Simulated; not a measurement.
## BaTiO3 (P4mm): free strain along c against strain, fitted and tested on a withheld row

The database entry behind the starting cell differs from later determinations by our own check (c/a about 0.6 % short), so it need not match the best structure at ambient conditions.

System: BaTiO3 (P4mm), 3 O, 1 Ti and 1 Ba in the cell. From the study “BaTiO3 (P4mm): modes against biaxial strain in the (001) plane, that of a and b”.

Method: DFT LDA, scalar-relativistic, plane waves, PAW; PAW set soft_1. Settings shared by all rows: cutoff 420 eV. Spin-orbit coupling is left out, which can matter for the heavy elements here. The PAW files were made for PBE; the program adapts parts of them to the functional of the run, but their partial waves stay those of PBE, an approximation that was not tested in this session. Only the zone centre was solved, so an instability at another wavevector cannot show here.

Stress is positive in compression; energies are extrapolated to zero smearing, and E0 is that at rest; the axis is the normal of the plane; imaginary frequencies occur in the series; the edges not held and the atoms are relaxed in each cell.

Results; the value marked ? is withheld:

```tsv
strain (%)	free strain along c (%)
-4	?
-3	4.72
-2	2.75
-1	1.23
0	0.00
1	-1.05
2	-1.96
3	-2.72
4	-3.26
```

Q: What free strain along c should the row at strain = -4 % hold? Fit a suitable law to the other rows.

**Law.** A free edge answers a strain in proportion at first, so a cubic holds the ratio and its change. In symbols, y = c0 + c1 x + c2 x² + c3 x³, both in %, with free strain along c in %.

**Fit.** Least squares on 8 rows gives c0 = -0.038658, c1 = -1.1573, c2 = 0.11677 and c3 = -0.0076515.

```tsv
strain (%)	computed	fit	computed − fit
-3	4.72	4.691	0.029
-2	2.75	2.804	-0.054
-1	1.23	1.243	-0.013
0	0.00	-0.039	0.039
1	-1.05	-1.087	0.037
2	-1.96	-1.947	-0.013
3	-2.72	-2.666	-0.054
4	-3.26	-3.289	0.029
```

At zero strain the ratio is −c1 = 1.16, the biaxial relaxation ratio of this plane.

**Prediction.** At strain = -4 % the law predicts 6.949 %. The computed value is 7.53 %, 0.581 above the prediction (8.4 % of it). The row lies beyond the fitted rows, so this is an extrapolation. The miss is 16 times the rms residual of the fit, 0.037.

So the prediction fails: the law follows the fitted rows but not this one.

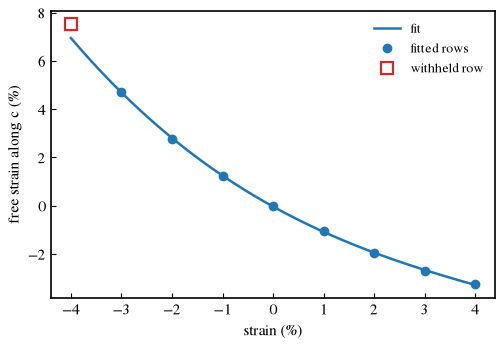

The rows, the fitted law and the withheld row.

Measured cost of this study's runs, whether or not they are used above (LDA, BaTiO3, 5 atoms, cutoff 420 eV), all on 8 threads of Arm Neoverse V2, shared host:

| run | k-mesh | runs | wall time |
| --- | --- | --- | --- |
| cell relaxation | 6×6×6 | 1 | 9.5 s |
| cell relaxation | 8×8×8 | 10 | 5.1 to 25 s each |
| DFPT phonons | 8×8×8 | 9 | 77 to 87 s each |

[Logs are printed without paths, hosts, clocks, repeated set-up lines and the standing remarks that a program may print on its own settings, such as how far it seeks lower states.]

[Hosts, paths, dates, database ids (printed as entryN), source tags and the programs' standing remarks are cut or masked in the printed files.]
